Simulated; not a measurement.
Consider Lu₃Al.

Space group Pm-3m. The cell comes from a database of computed structures, not from a measurement.

```
CELL_PARAMETERS angstrom
4.62655 0.00000 0.00000
0.00000 4.62655 0.00000
0.00000 0.00000 4.62655
ATOMIC_POSITIONS crystal
Lu 0.00000 0.50000 0.50000
Lu 0.50000 0.00000 0.50000
Lu 0.50000 0.50000 0.00000
Al 0.00000 0.00000 0.00000
```

All numbers below come from DFT r2SCAN, scalar-relativistic, plane waves, PAW.

What will a map of ρ − Σ ρ(atoms) show?

Lu–Lu (3.27 Å): Δρ is −0.013 e/Å³ at the midpoint.
- Al–Lu (3.27 Å): Δρ is +0.019 e/Å³ at the midpoint.
- Over the whole cell, outside the masked cores, the largest gain, 0.05 e/Å³, lies 2.3 Å from a lutetium nucleus, and the largest loss lies at the edge of the masked core of Lu.
- The rearranged charge, half the integral of |Δρ|, is about 0.21 e an atom.

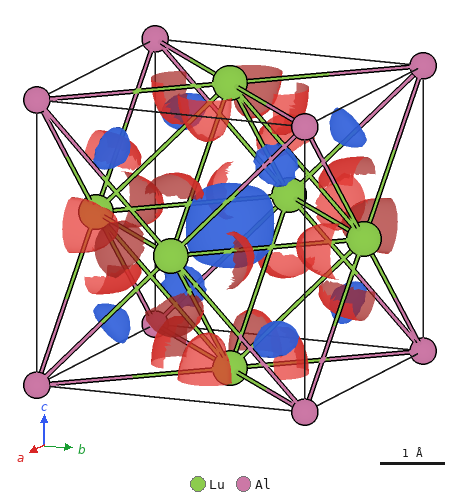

Computed deformation density: blue surfaces at +0.03 and red ones at −0.03 e/Å³, in the conventional cell seen slightly off an axis (the regions close to the nuclei are left out).

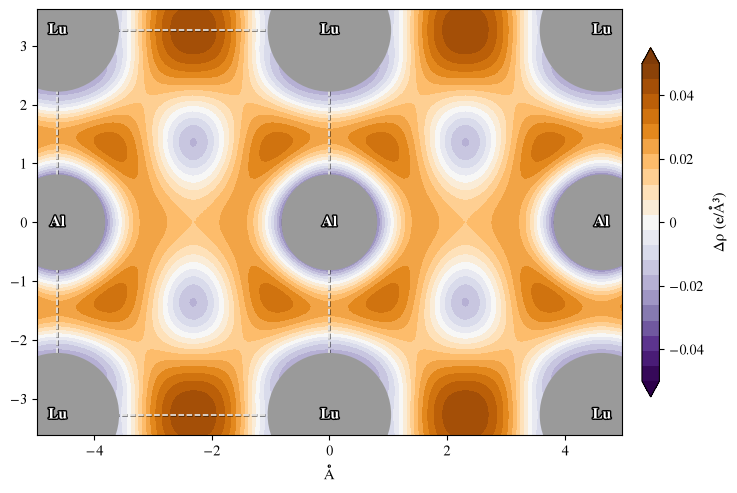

Computed deformation density: a map on the (110) plane of the conventional cell, with grey discs over the atomic cores.

Cores are masked to 1.0 Å (Lu) and 0.8 Å (Al).

In a PAW calculation such maps are meaningful between the atoms, not at the nuclei.

Time and hardware: the run behind this (4 atoms in its input) took 18 s of wall time on 2 threads of Arm Neoverse V2, with a peak memory of 0.64 GiB. Command: `dft run input.yaml --threads 2 --pin off --max-ram 5120MiB --backend cpu --events-out ev --progress --plain --runs-dir out`. The host was shared, so the time is rough. The program was a development build.
